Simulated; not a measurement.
# How Cu expands on heating

Copper (Cu), cubic, space group Fm3̄m (No. 225), with a = 3.518 Å. Computed with LDA phonons from the program in the quasi-harmonic approximation.

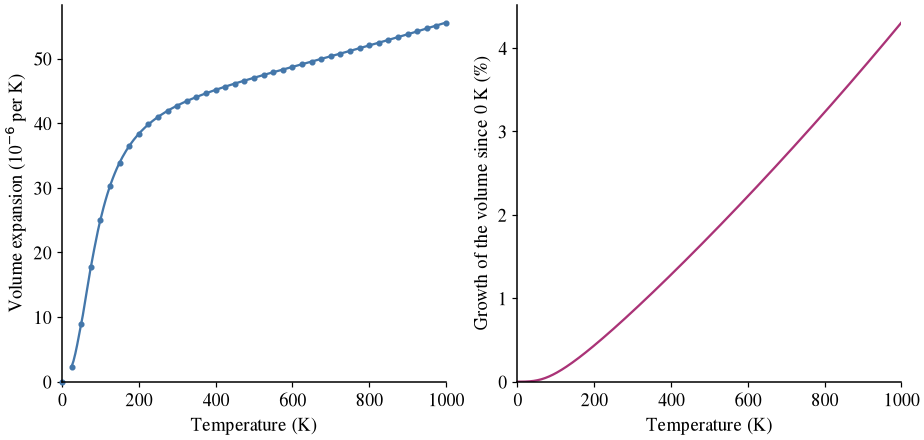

At 300 K the volume grows by 42.7 × 10⁻⁶ per kelvin, which is 14.2 × 10⁻⁶ for a length. From 0 to 1000 K the volume grows by 4.31 % in all. These are quasi-harmonic values: phonons at several volumes, no other anharmonic effects.

Run time: 92 s on 8 threads of Arm Neoverse V1, shared host (DFPT phonons, LDA, Cu, 1 atom, k-mesh 20×20×20, cutoff 420 eV, q-mesh 4×4×4).
